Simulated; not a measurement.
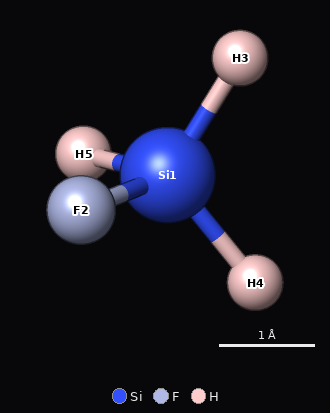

Fig. 1: The structure (ball-and-stick view, seen at a tilt; atoms are numbered from 1 in the order of the input).

# Single-point calculation of SiH₃F

The run: single-point calculation of SiH₃F. Method and program: RKS wB97M-V/def2-TZVPP.

The geometry comes from this level: PBE0-D4/def2-TZVP.

Input file
```yaml
crystal:
  periodic: [false, false, false]
  atoms:
    - {symbol: Si, position_ang: [2.532927, 1.669498, -1.420617]}
    - {symbol: F, position_ang: [1.949845, 2.359274, -0.100011]}
    - {symbol: H, position_ang: [3.275636, 0.451281, -1.020951]}
    - {symbol: H, position_ang: [1.396299, 1.321047, -2.304952]}
    - {symbol: H, position_ang: [3.436694, 2.633829, -2.090177]}
basis:
  gaussian: {orbitals: def2-TZVPP}
hamiltonian: {xc: {name: wB97M-V}}
```

Machine: 5 CPU threads, shared host.

Launched with:
```bash
dft run in.yaml --threads 5 --pin off --events-out ev --progress --plain --max-ram 66560MiB --backend cpu
```

The program's output
```
Functional definition: wB97M-V
  name "wB97M-V"
  cite "Mardirossian & Head-Gordon, J. Chem. Phys. 144, 214110 (2016) doi:10.1063/1.4952647"
  cite "Becke, J. Chem. Phys. 107, 8554 (1997) doi:10.1063/1.475007"
  cite "Vydrov & Van Voorhis, J. Chem. Phys. 133, 244103 (2010) doi:10.1063/1.3521275"
  # Of w^i u^j: cxij and so on, Table III.
  parameter omega = 0.3/bohr
  parameter cx = 0.15
  parameter cx01 = 1.007
  parameter cx10 = 0.259
  parameter css00 = 0.443
  parameter css04 = -1.437
  parameter css10 = -4.535
  parameter css20 = -3.390
  parameter css43 = 4.278
  parameter cos00 = 1.000
  parameter cos10 = 1.358
  parameter cos20 = 2.924
  parameter cos21 = -8.812
  parameter cos60 = -1.390
  parameter cos61 = 9.142
  parameter b = 6.0
  parameter c = 0.01
  gx(w, u) = 1 - cx + cx01*u + cx10*w
  gss(w, u) = css00 + css04*u^4 + css10*w + css20*w^2 + css43*w^4*u^3
  gos(w, u) = cos00 + cos10*w + (cos20 + cos21*u)*w^2 + (cos60 + cos61*u)*w^6
  exchange = spin_sum(e_x_unif_sr(omega)*gx(b97_w, b97_u_x)) + cx*exact_x_sr(omega) + exact_x_lr(omega)
  correlation = spin_sum(e_c_pw_mod_same_spin*gss(b97_w, b97_u_same))
      + integral(e_c_pw_mod_opposite_spin*gos(b97_w_opposite, b97_u_opposite)) + vv10(b, c)
624 factors; their error is unknown
142 factors; integrals over basis functions are off by at most 1.1e-5 eV
mean field evaluation 1: about -10643.4270 eV, gradient 3.0e1 eV
mean field evaluation 2: about -10643.1749 eV, gradient 3.5e1 eV
mean field evaluation 4: about -10644.7143 eV, gradient 2.1e-1 eV
mean field evaluation 8: about -10644.7279 eV, gradient 1.3e-2 eV
mean field -10644.72793907 eV, -391.1865365052 hartree, gradient 2.4e-5 eV, S^2 0.000000; 0 other end points of the search recorded, 0 dependent functions left out
reference -10644.72797844 eV, -391.1865379519 hartree; 13, 13 occupied and 102, 102 virtual orbitals, 624 factors
Total energy: -10644.72797844 eV, -391.1865379519 hartree
```

Results in brief

| quantity | value |
| --- | --- |
| outcome | converged |
| total energy | −10644.7280 eV |
| SCF solution under orbital rotations | stable |
| wall time | 1.1 s (CPU time 4.2 s) |
| peak memory | 1.1 GiB |

Hardware used: 5 threads of AMD EPYC 7R13. The machine was shared with other jobs. The program was a development build.
